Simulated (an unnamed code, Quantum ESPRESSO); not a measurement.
# Be2C (Fm-3m): converging a phonon run, part 3 of 5

Which settings are enough for the phonons of Be2C (Fm-3m)?

Quantum ESPRESSO 7.5; DFT LDA, scalar-relativistic, plane waves, GBRV ultrasoft pseudopotentials.

So far. Step 6 (Modes with the sum rule): The rule moves no optical mode by more than 0.3 cm⁻¹. Step 7 (Modes along a direction of q (1 0 0)): The field moves one mode, from 675 to 966 cm⁻¹; the others stay. The relaxed cell has a = 4.269 Å (conventional setting).

The database entry behind the starting cell differs from later determinations by our own check (0.1 to 0.3 % short, probably kX units), so it need not match the best structure at ambient conditions.

**9. Zone-centre response, ecutrho 180 Ry**

It starts from a fresh copy of the ground state of step 8.

Input file ph.in:

```
phonons
&INPUTPH
  prefix = 'x'
  outdir = './tmp'
  fildyn = 's.dyn'
  tr2_ph = 1.0d-18
  epsil  = .true.
/
0.000000000 0.000000000 0.000000000
```

Started as:

```sh
$ OMP_NUM_THREADS=1 mpirun -n 4 ph.x -nk 4 -in ph.in > ph.out
```

Output:

```text
[banners, grids, parts of the stress and lines that vanish by symmetry left out]
[banner, memory and clock lines left out]
Program PHONON v.7.5

[...]
Exchange-correlation= PZ
                           (   1   1   0   0   0   0   0)
[...]
kinetic-energy cut-off    =      45.0000  Ry
     charge density cut-off    =     180.0000  Ry
     convergence threshold     =      1.0E-18
[...]
Exchange-correlation= PZ
                           (   1   1   0   0   0   0   0)
[...]
q = (   0.0000000   0.0000000   0.0000000 )
     49 Sym.Ops. (with q -> -q+G )
     G cutoff =  148.3985  (   5329 G-vectors)     FFT grid: ( 25, 25, 25)
     number of k points=    72
[...]
Mode symmetry, O_h (m-3m)  point group:
[...]
Dielectric constant
[...]
End of electric fields calculation
          Dielectric constant in cartesian axis
          (       6.853113342      -0.000000000      -0.000000000 )
[...]
Effective charges Sum: Mean:        0.02964
[...]
Effective charges (d Force / dE) in cartesian axis with asr applied:
           atom    1  Be    Mean Z*:        1.52537
[...]
atom    2  Be    Mean Z*:        1.52537
[...]
atom    3  C     Mean Z*:       -3.05075
[...]
q = (    0.000000000   0.000000000   0.000000000 )
[...]
freq (    1) =       0.419288 [THz] =      13.985927 [cm-1]
     freq (    2) =       0.419288 [THz] =      13.985927 [cm-1]
     freq (    3) =       0.419288 [THz] =      13.985927 [cm-1]
     freq (    4) =      20.257230 [THz] =     675.708453 [cm-1]
     freq (    5) =      20.257230 [THz] =     675.708453 [cm-1]
     freq (    6) =      20.257230 [THz] =     675.708453 [cm-1]
     freq (    7) =      21.677595 [THz] =     723.086727 [cm-1]
     freq (    8) =      21.677595 [THz] =     723.086727 [cm-1]
     freq (    9) =      21.677595 [THz] =     723.086727 [cm-1]
[...]
Mode symmetry, O_h (m-3m)  point group:
     freq (   1-   3) =         14.0  [cm-1]   --> T_1u G_15  G_4- I
     freq (   4-   6) =        675.7  [cm-1]   --> T_1u G_15  G_4- I
     freq (   7-   9) =        723.1  [cm-1]   --> T_2g G_25' G_5+ R
```

The highest optical mode without the LO-TO term lies at 723.1 cm⁻¹, and the lowest at 675.7 cm⁻¹.

**10. Self-consistent run for the response, ecutrho 270 Ry**

Input file scf.in:

```
&CONTROL
  calculation = 'scf'
  prefix      = 'x'
  outdir      = './tmp'
  pseudo_dir  = './pseudo'
  tprnfor     = .true.
  tstress     = .true.
/
&SYSTEM
  ibrav       = 0
  nat         = 3
  ntyp        = 2
  ecutwfc     = 45.0
  ecutrho     = 270.0
  occupations = 'fixed'
  nbnd        = 8
/
&ELECTRONS
  conv_thr         = 1.0d-12
  mixing_beta      = 0.7
  electron_maxstep = 100
/
ATOMIC_SPECIES
 Be      9.0122  Be.upf
 C      12.0110  C.upf
CELL_PARAMETERS angstrom
    -2.134737624    0.000000000    2.134737624
     0.000000000    2.134737624    2.134737624
    -2.134737624    2.134737624    0.000000000
ATOMIC_POSITIONS crystal
 Be     0.750000000   0.750000000   0.750000000
 Be     0.250000000   0.250000000   0.250000000
 C      0.000000000   0.000000000   0.000000000
K_POINTS automatic
 12 12 12 0 0 0
```

Started as:

```sh
$ OMP_NUM_THREADS=1 mpirun -n 4 pw.x -nk 4 -in scf.in > scf.out
```

Output:

```text
[banners, grids, parts of the stress and lines that vanish by symmetry left out]
[banner, memory and clock lines left out]
Program PWSCF v.7.5

[...]
kinetic-energy cutoff     =      45.0000  Ry
     charge density cutoff     =     270.0000  Ry
     scf convergence threshold =      1.0E-12
[...]
Exchange-correlation= SLA  PZ   NOGX NOGC
                           (   1   1   0   0   0   0   0)
[...]
48 Sym. Ops., with inversion, found
[...]
number of k points=    72
[...]
End of self-consistent calculation
[...]
highest occupied, lowest unoccupied level (ev):    10.3365   11.5408
!    total energy              =     -67.58314388 Ry
[...]
convergence has been achieved in  14 iterations
[...]
atom    1 type  1   force =    -0.00000000   -0.00000000   -0.00000000
     atom    2 type  1   force =    -0.00000000   -0.00000000    0.00000000
     atom    3 type  2   force =    -0.00000000    0.00000000   -0.00000000
     Total force =     0.000000     Total SCF correction =     0.000000
[...]
total   stress  (Ry/bohr**3)                   (kbar)     P=       -0.55
[...]
XML data file, charge density, pseudopotentials, collected wavefunctions
```

**11. Linear response at Γ, ecutrho 270 Ry**

It starts from a fresh copy of the ground state of step 10.

ph.in is that of step 9.

Started as:

```sh
$ OMP_NUM_THREADS=1 mpirun -n 4 ph.x -nk 4 -in ph.in > ph.out
```

Output:

```text
[banners, grids, parts of the stress and lines that vanish by symmetry left out]
[banner, memory and clock lines left out]
Program PHONON v.7.5

[...]
Exchange-correlation= PZ
                           (   1   1   0   0   0   0   0)
[...]
kinetic-energy cut-off    =      45.0000  Ry
     charge density cut-off    =     270.0000  Ry
     convergence threshold     =      1.0E-18
[...]
Exchange-correlation= PZ
                           (   1   1   0   0   0   0   0)
[...]
q = (   0.0000000   0.0000000   0.0000000 )
     49 Sym.Ops. (with q -> -q+G )
     G cutoff =  222.5977  (   9841 G-vectors)     FFT grid: ( 30, 30, 30)
     G cutoff =  148.3985  (   5329 G-vectors)  smooth grid: ( 25, 25, 25)
     number of k points=    72
[...]
Mode symmetry, O_h (m-3m)  point group:
[...]
Dielectric constant
[...]
End of electric fields calculation
          Dielectric constant in cartesian axis
[...]
Effective charges Sum: Mean:        0.02979
[...]
Effective charges (d Force / dE) in cartesian axis with asr applied:
           atom    1  Be    Mean Z*:        1.52540
[...]
atom    2  Be    Mean Z*:        1.52540
[...]
atom    3  C     Mean Z*:       -3.05080
[...]
q = (    0.000000000   0.000000000   0.000000000 )
[...]
freq (    1) =       0.419884 [THz] =      14.005815 [cm-1]
     freq (    2) =       0.419884 [THz] =      14.005815 [cm-1]
     freq (    3) =       0.419884 [THz] =      14.005815 [cm-1]
     freq (    4) =      20.251209 [THz] =     675.507616 [cm-1]
     freq (    5) =      20.251209 [THz] =     675.507616 [cm-1]
     freq (    6) =      20.251209 [THz] =     675.507616 [cm-1]
     freq (    7) =      21.678498 [THz] =     723.116867 [cm-1]
     freq (    8) =      21.678498 [THz] =     723.116867 [cm-1]
     freq (    9) =      21.678498 [THz] =     723.116867 [cm-1]
[...]
Mode symmetry, O_h (m-3m)  point group:
     freq (   1-   3) =         14.0  [cm-1]   --> T_1u G_15  G_4- I
     freq (   4-   6) =        675.5  [cm-1]   --> T_1u G_15  G_4- I
     freq (   7-   9) =        723.1  [cm-1]   --> T_2g G_25' G_5+ R
```

The highest optical mode without the LO-TO term lies at 723.1 cm⁻¹, +0.0 from the run before, and the lowest at 675.5 cm⁻¹.

**12. Ground state, ecutrho 360 Ry**

scf.in, as its differences from that of step 10:

```diff
@@ -13,3 +13,3 @@
   ecutwfc     = 45.0
-  ecutrho     = 270.0
+  ecutrho     = 360.0
   occupations = 'fixed'
```

Started as:

```sh
$ OMP_NUM_THREADS=1 mpirun -n 4 pw.x -nk 4 -in scf.in > scf.out
```

Output:

```text
[banners, grids, parts of the stress and lines that vanish by symmetry left out]
[banner, memory and clock lines left out]
Program PWSCF v.7.5

[...]
kinetic-energy cutoff     =      45.0000  Ry
     charge density cutoff     =     360.0000  Ry
     scf convergence threshold =      1.0E-12
[...]
Exchange-correlation= SLA  PZ   NOGX NOGC
                           (   1   1   0   0   0   0   0)
[...]
48 Sym. Ops., with inversion, found
[...]
number of k points=    72
[...]
End of self-consistent calculation
[...]
highest occupied, lowest unoccupied level (ev):    10.3365   11.5408
!    total energy              =     -67.58314548 Ry
[...]
convergence has been achieved in  14 iterations
[...]
atom    1 type  1   force =    -0.00000000   -0.00000000    0.00000000
     atom    2 type  1   force =     0.00000000    0.00000000   -0.00000000
     atom    3 type  2   force =     0.00000000    0.00000000   -0.00000000
     Total force =     0.000000     Total SCF correction =     0.000000
[...]
total   stress  (Ry/bohr**3)                   (kbar)     P=       -0.57
[...]
XML data file, charge density, pseudopotentials, collected wavefunctions
```

**13. Zone-centre response, ecutrho 360 Ry**

It starts from a fresh copy of the ground state of step 12.

ph.in is that of step 11.

Started as:

```sh
$ OMP_NUM_THREADS=1 mpirun -n 4 ph.x -nk 4 -in ph.in > ph.out
```

Output:

```text
[banners, grids, parts of the stress and lines that vanish by symmetry left out]
[banner, memory and clock lines left out]
Program PHONON v.7.5

[...]
Exchange-correlation= PZ
                           (   1   1   0   0   0   0   0)
[...]
kinetic-energy cut-off    =      45.0000  Ry
     charge density cut-off    =     360.0000  Ry
     convergence threshold     =      1.0E-18
[...]
Exchange-correlation= PZ
                           (   1   1   0   0   0   0   0)
[...]
q = (   0.0000000   0.0000000   0.0000000 )
     49 Sym.Ops. (with q -> -q+G )
     G cutoff =  296.7970  (  15089 G-vectors)     FFT grid: ( 36, 36, 36)
     G cutoff =  148.3985  (   5329 G-vectors)  smooth grid: ( 25, 25, 25)
     number of k points=    72
[...]
Mode symmetry, O_h (m-3m)  point group:
[...]
Dielectric constant
[...]
End of electric fields calculation
          Dielectric constant in cartesian axis
[...]
Effective charges Sum: Mean:        0.02969
[...]
Effective charges (d Force / dE) in cartesian axis with asr applied:
           atom    1  Be    Mean Z*:        1.52539
[...]
atom    2  Be    Mean Z*:        1.52539
[...]
atom    3  C     Mean Z*:       -3.05078
[...]
q = (    0.000000000   0.000000000   0.000000000 )
[...]
freq (    1) =      -0.264288 [THz] =      -8.815687 [cm-1]
     freq (    2) =      -0.264288 [THz] =      -8.815687 [cm-1]
     freq (    3) =      -0.264288 [THz] =      -8.815687 [cm-1]
     freq (    4) =      20.247660 [THz] =     675.389226 [cm-1]
     freq (    5) =      20.247660 [THz] =     675.389226 [cm-1]
     freq (    6) =      20.247660 [THz] =     675.389226 [cm-1]
     freq (    7) =      21.669026 [THz] =     722.800912 [cm-1]
     freq (    8) =      21.669026 [THz] =     722.800912 [cm-1]
     freq (    9) =      21.669026 [THz] =     722.800912 [cm-1]
[...]
Mode symmetry, O_h (m-3m)  point group:
     freq (   1-   3) =         -8.8  [cm-1]   --> T_1u G_15  G_4- I
     freq (   4-   6) =        675.4  [cm-1]   --> T_1u G_15  G_4- I
     freq (   7-   9) =        722.8  [cm-1]   --> T_2g G_25' G_5+ R
```

The highest optical mode without the LO-TO term lies at 722.8 cm⁻¹, -0.3 from the run before, and the lowest at 675.4 cm⁻¹.

**14. Self-consistent run for the response, ecutrho 450 Ry**

scf.in, as its differences from that of step 12:

```diff
@@ -13,3 +13,3 @@
   ecutwfc     = 45.0
-  ecutrho     = 360.0
+  ecutrho     = 450.0
   occupations = 'fixed'
```

Started as:

```sh
$ OMP_NUM_THREADS=1 mpirun -n 4 pw.x -nk 4 -in scf.in > scf.out
```

Output:

```text
[banners, grids, parts of the stress and lines that vanish by symmetry left out]
[banner, memory and clock lines left out]
Program PWSCF v.7.5

[...]
kinetic-energy cutoff     =      45.0000  Ry
     charge density cutoff     =     450.0000  Ry
     scf convergence threshold =      1.0E-12
[...]
Exchange-correlation= SLA  PZ   NOGX NOGC
                           (   1   1   0   0   0   0   0)
[...]
48 Sym. Ops., with inversion, found
[...]
number of k points=    72
[...]
End of self-consistent calculation
[...]
highest occupied, lowest unoccupied level (ev):    10.3365   11.5408
!    total energy              =     -67.58314581 Ry
[...]
convergence has been achieved in  14 iterations
[...]
atom    1 type  1   force =    -0.00000000   -0.00000000   -0.00000000
     atom    2 type  1   force =     0.00000000    0.00000000    0.00000000
     atom    3 type  2   force =    -0.00000000   -0.00000000    0.00000000
     Total force =     0.000000     Total SCF correction =     0.000000
[...]
total   stress  (Ry/bohr**3)                   (kbar)     P=       -0.56
[...]
XML data file, charge density, pseudopotentials, collected wavefunctions
```

**15. Linear response at Γ, ecutrho 450 Ry**

It starts from a fresh copy of the ground state of step 14.

ph.in is that of step 13.

Started as:

```sh
$ OMP_NUM_THREADS=1 mpirun -n 4 ph.x -nk 4 -in ph.in > ph.out
```

Output:

```text
[banners, grids, parts of the stress and lines that vanish by symmetry left out]
[banner, memory and clock lines left out]
Program PHONON v.7.5

[...]
Exchange-correlation= PZ
                           (   1   1   0   0   0   0   0)
[...]
kinetic-energy cut-off    =      45.0000  Ry
     charge density cut-off    =     450.0000  Ry
     convergence threshold     =      1.0E-18
[...]
Exchange-correlation= PZ
                           (   1   1   0   0   0   0   0)
[...]
q = (   0.0000000   0.0000000   0.0000000 )
     49 Sym.Ops. (with q -> -q+G )
     G cutoff =  370.9962  (  21187 G-vectors)     FFT grid: ( 40, 40, 40)
     G cutoff =  148.3985  (   5329 G-vectors)  smooth grid: ( 25, 25, 25)
     number of k points=    72
[...]
Mode symmetry, O_h (m-3m)  point group:
[...]
Dielectric constant
[...]
End of electric fields calculation
          Dielectric constant in cartesian axis
[...]
Effective charges Sum: Mean:        0.02971
[...]
Effective charges (d Force / dE) in cartesian axis with asr applied:
           atom    1  Be    Mean Z*:        1.52539
[...]
atom    2  Be    Mean Z*:        1.52539
[...]
atom    3  C     Mean Z*:       -3.05078
[...]
q = (    0.000000000   0.000000000   0.000000000 )
[...]
freq (    1) =      -0.288159 [THz] =      -9.611966 [cm-1]
     freq (    2) =      -0.288159 [THz] =      -9.611966 [cm-1]
     freq (    3) =      -0.288159 [THz] =      -9.611966 [cm-1]
     freq (    4) =      20.247497 [THz] =     675.383803 [cm-1]
     freq (    5) =      20.247497 [THz] =     675.383803 [cm-1]
     freq (    6) =      20.247497 [THz] =     675.383803 [cm-1]
     freq (    7) =      21.668835 [THz] =     722.794528 [cm-1]
     freq (    8) =      21.668835 [THz] =     722.794528 [cm-1]
     freq (    9) =      21.668835 [THz] =     722.794528 [cm-1]
[...]
Mode symmetry, O_h (m-3m)  point group:
     freq (   1-   3) =         -9.6  [cm-1]   --> T_1u G_15  G_4- I
     freq (   4-   6) =        675.4  [cm-1]   --> T_1u G_15  G_4- I
     freq (   7-   9) =        722.8  [cm-1]   --> T_2g G_25' G_5+ R
```

The highest optical mode without the LO-TO term lies at 722.8 cm⁻¹, -0.0 from the run before, and the lowest at 675.4 cm⁻¹.

**16. Ground state, ecutrho 540 Ry**

scf.in, as its differences from that of step 14:

```diff
@@ -13,3 +13,3 @@
   ecutwfc     = 45.0
-  ecutrho     = 450.0
+  ecutrho     = 540.0
   occupations = 'fixed'
```

Started as:

```sh
$ OMP_NUM_THREADS=1 mpirun -n 4 pw.x -nk 4 -in scf.in > scf.out
```

Output:

```text
[banners, grids, parts of the stress and lines that vanish by symmetry left out]
[banner, memory and clock lines left out]
Program PWSCF v.7.5

[...]
kinetic-energy cutoff     =      45.0000  Ry
     charge density cutoff     =     540.0000  Ry
     scf convergence threshold =      1.0E-12
[...]
Exchange-correlation= SLA  PZ   NOGX NOGC
                           (   1   1   0   0   0   0   0)
[...]
48 Sym. Ops., with inversion, found
[...]
number of k points=    72
[...]
End of self-consistent calculation
[...]
highest occupied, lowest unoccupied level (ev):    10.3365   11.5408
!    total energy              =     -67.58314397 Ry
[...]
convergence has been achieved in  14 iterations
[...]
atom    1 type  1   force =    -0.00000000    0.00000000   -0.00000000
     atom    2 type  1   force =    -0.00000000   -0.00000000   -0.00000000
     atom    3 type  2   force =     0.00000000    0.00000000   -0.00000000
     Total force =     0.000000     Total SCF correction =     0.000000
[...]
total   stress  (Ry/bohr**3)                   (kbar)     P=       -0.56
[...]
XML data file, charge density, pseudopotentials, collected wavefunctions
```

**17. Linear response at Γ, ecutrho 540 Ry**

It starts from a fresh copy of the ground state of step 16.

ph.in is that of step 15.

Started as:

```sh
$ OMP_NUM_THREADS=1 mpirun -n 4 ph.x -nk 4 -in ph.in > ph.out
```

Output:

```text
[banners, grids, parts of the stress and lines that vanish by symmetry left out]
[banner, memory and clock lines left out]
Program PHONON v.7.5

[...]
Exchange-correlation= PZ
                           (   1   1   0   0   0   0   0)
[...]
kinetic-energy cut-off    =      45.0000  Ry
     charge density cut-off    =     540.0000  Ry
     convergence threshold     =      1.0E-18
[...]
Exchange-correlation= PZ
                           (   1   1   0   0   0   0   0)
[...]
q = (   0.0000000   0.0000000   0.0000000 )
     49 Sym.Ops. (with q -> -q+G )
     G cutoff =  445.1955  (  27725 G-vectors)     FFT grid: ( 45, 45, 45)
     G cutoff =  148.3985  (   5329 G-vectors)  smooth grid: ( 25, 25, 25)
     number of k points=    72
[...]
Mode symmetry, O_h (m-3m)  point group:
[...]
Dielectric constant
[...]
End of electric fields calculation
          Dielectric constant in cartesian axis
[...]
Effective charges Sum: Mean:        0.02970
[...]
Effective charges (d Force / dE) in cartesian axis with asr applied:
           atom    1  Be    Mean Z*:        1.52539
[...]
atom    2  Be    Mean Z*:        1.52539
[...]
atom    3  C     Mean Z*:       -3.05078
[...]
q = (    0.000000000   0.000000000   0.000000000 )
[...]
freq (    1) =      -0.640851 [THz] =     -21.376490 [cm-1]
     freq (    2) =      -0.640851 [THz] =     -21.376490 [cm-1]
     freq (    3) =      -0.640851 [THz] =     -21.376490 [cm-1]
     freq (    4) =      20.242044 [THz] =     675.201911 [cm-1]
     freq (    5) =      20.242044 [THz] =     675.201911 [cm-1]
     freq (    6) =      20.242044 [THz] =     675.201911 [cm-1]
     freq (    7) =      21.654863 [THz] =     722.328484 [cm-1]
     freq (    8) =      21.654863 [THz] =     722.328484 [cm-1]
     freq (    9) =      21.654863 [THz] =     722.328484 [cm-1]
[...]
Mode symmetry, O_h (m-3m)  point group:
     freq (   1-   3) =        -21.4  [cm-1]   --> T_1u G_15  G_4- I
     freq (   4-   6) =        675.2  [cm-1]   --> T_1u G_15  G_4- I
     freq (   7-   9) =        722.3  [cm-1]   --> T_2g G_25' G_5+ R
```

The highest optical mode without the LO-TO term lies at 722.3 cm⁻¹, -0.5 from the run before, and the lowest at 675.2 cm⁻¹.

**18. The series together: ecutrho/ecutwfc**

No sum rule. Series, by row:

```csv
ecutrho/ecutwfc,mode 1 (cm⁻¹),mode 2 (cm⁻¹),mode 3 (cm⁻¹),mode 4 (cm⁻¹),mode 5 (cm⁻¹),mode 6 (cm⁻¹),mode 7 (cm⁻¹),mode 8 (cm⁻¹),mode 9 (cm⁻¹),mean ε∞,pressure (GPa)
4,13.99,13.99,13.99,675.7,675.7,675.7,723.1,723.1,723.1,6.853,-0.05
6,14.01,14.01,14.01,675.5,675.5,675.5,723.1,723.1,723.1,6.853,-0.06
8,-8.82,-8.82,-8.82,675.4,675.4,675.4,722.8,722.8,722.8,6.853,-0.06
10,-9.61,-9.61,-9.61,675.4,675.4,675.4,722.8,722.8,722.8,6.853,-0.06
12,-21.38,-21.38,-21.38,675.2,675.2,675.2,722.3,722.3,722.3,6.853,-0.06
```

Shifts of the modes along the series. The frequency less that of the tightest run by ecutrho/ecutwfc:

```csv
ecutrho/ecutwfc,optical mode 1 (cm⁻¹),optical mode 4 (cm⁻¹)
4.00,0.51,0.76
6.00,0.31,0.79
8.00,0.19,0.47
10.00,0.18,0.46
12.00,0,0
```

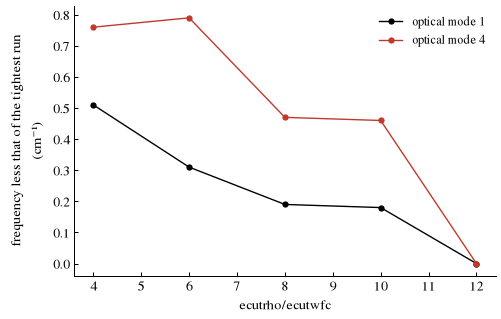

Frequency less that of the tightest run against ecutrho/ecutwfc.

The optical modes lie up to 0.8 cm⁻¹ from the reference run of the series, and 0.46 cm⁻¹ in the run next to it. These are the frequencies of ph.x before the sum rule.

**19. Self-consistent run for the response, cutoff 16 Ry**

scf.in, as its differences from that of step 16:

```diff
@@ -12,4 +12,4 @@
   ntyp        = 2
-  ecutwfc     = 45.0
-  ecutrho     = 540.0
+  ecutwfc     = 16.0
+  ecutrho     = 96.0
   occupations = 'fixed'
```

Started as:

```sh
$ OMP_NUM_THREADS=1 mpirun -n 4 pw.x -nk 4 -in scf.in > scf.out
```

Output:

```text
[banners, grids, parts of the stress and lines that vanish by symmetry left out]
[banner, memory and clock lines left out]
Program PWSCF v.7.5

[...]
kinetic-energy cutoff     =      16.0000  Ry
     charge density cutoff     =      96.0000  Ry
     scf convergence threshold =      1.0E-12
[...]
Exchange-correlation= SLA  PZ   NOGX NOGC
                           (   1   1   0   0   0   0   0)
[...]
48 Sym. Ops., with inversion, found
[...]
number of k points=    72
[...]
End of self-consistent calculation
[...]
highest occupied, lowest unoccupied level (ev):    10.5137   11.5667
!    total energy              =     -66.41521157 Ry
[...]
convergence has been achieved in  12 iterations
[...]
atom    1 type  1   force =     0.00000000    0.00000000   -0.00000000
     atom    2 type  1   force =    -0.00000000   -0.00000000    0.00000000
     atom    3 type  2   force =    -0.00000000    0.00000000   -0.00000000
     Total force =     0.000000     Total SCF correction =     0.000000
[...]
total   stress  (Ry/bohr**3)                   (kbar)     P=    -4093.97
[...]
XML data file, charge density, pseudopotentials, collected wavefunctions
```

(Continued in part 4 of 5.)

[Host names and launcher messages were left out of these logs when they were recorded.]

[Logs are printed without paths, hosts, clocks, repeated set-up lines and the standing remarks that a program may print on its own settings, such as how far it seeks lower states.]

[Hosts, paths, dates, database ids (printed as entryN), source tags and the programs' standing remarks are cut or masked in the printed files.]
